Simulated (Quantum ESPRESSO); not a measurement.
# Neighbours in LiTi₂O₄, shell by shell

LiTi₂O₄, cubic, space group Fd3̄m (No. 227), with a = 8.446 Å. The picture shows the structure after relaxing cell and atoms with PBE in Quantum ESPRESSO.

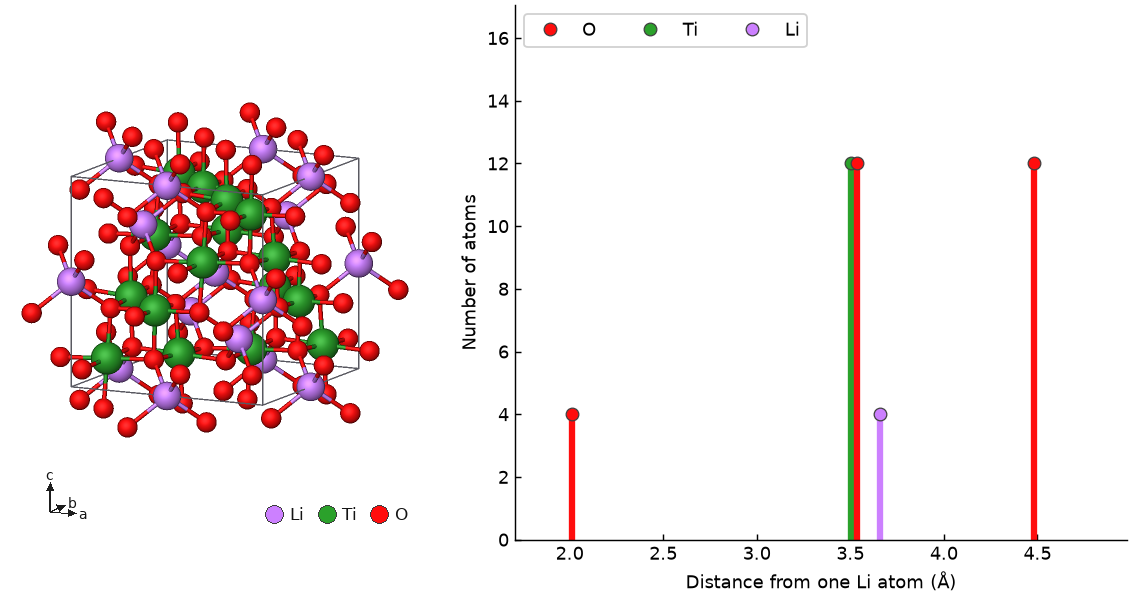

Counting outward from one Li, the atoms come in shells: 4 O at 2.01 Å, 12 Ti at 3.50 Å, 12 O at 3.54 Å and 4 Li at 3.66 Å. A pair distribution function has its peaks at these distances, each broadened by the atoms' motion. The nearest other Li atoms lie 3.66 Å away, 1.82 times as far as the first shell.

| distance (Å) | element | atoms |
| --- | --- | --- |
| 2.011 | O | 4 |
| 3.502 | Ti | 12 |
| 3.538 | O | 12 |
| 3.657 | Li | 4 |
| 4.483 | O | 12 |

The run (Quantum ESPRESSO's pw.x, cell relaxation, PBE, LiTi2O4, 14 atoms, k-mesh 6×6×6, cutoff 612.3 eV) took 3.1 min on 8 MPI ranks of Arm Neoverse V1, shared host.

[This study's Quantum ESPRESSO runs used version 7.5.]
